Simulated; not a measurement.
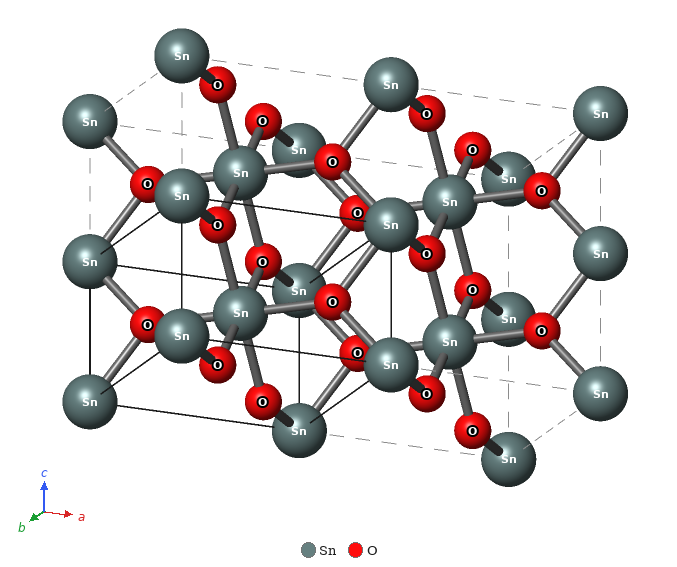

Ball-and-stick representation of a periodic structure, projected from a general direction. Shown are 2×1×2 repeats of the conventional unit cell, one of them outlined in solid lines.

SnO2, space group P4_2/mnm (No. 136), a = 4.83 Å, b = 4.83 Å, c = 3.11 Å, α = 90.00°, β = 90.00°, γ = 90.00°.

Theory: DFT r2SCAN, scalar-relativistic, plane waves, PAW. Numerical settings: plane waves to 500 eV, a 6×6×10 mesh of k-points, Gaussian smearing of 0.05 eV, no spin polarisation.

> Is it conducting or gapped at this level?

A semiconductor at this level, with a gap of 1.91 eV on the k-mesh (the true edges may lie between mesh points, so the gap can be somewhat smaller).

> How far is the cell from zero pressure?

The computed pressure is 1.9 GPa (compressed: it would expand). The stress isn't hydrostatic: its largest component is 8.7 GPa.

The model was built from a measured structure from the Crystallography Open Database. The cell was then strained or its atoms displaced on purpose. It was run through an electronic-structure code as a DFT input.

The r2SCAN single point behind this (6 atoms in its input) needed 7.4 s on one thread of Intel Xeon 6975P-C (Granite Rapids), with a peak memory of 0.59 GiB. Launch command: `dft run input.yaml --threads 1 --pin off --max-ram 2560MiB --backend cpu --events-out ev --progress --plain --runs-dir out`. The host was shared, and the program was a development build.
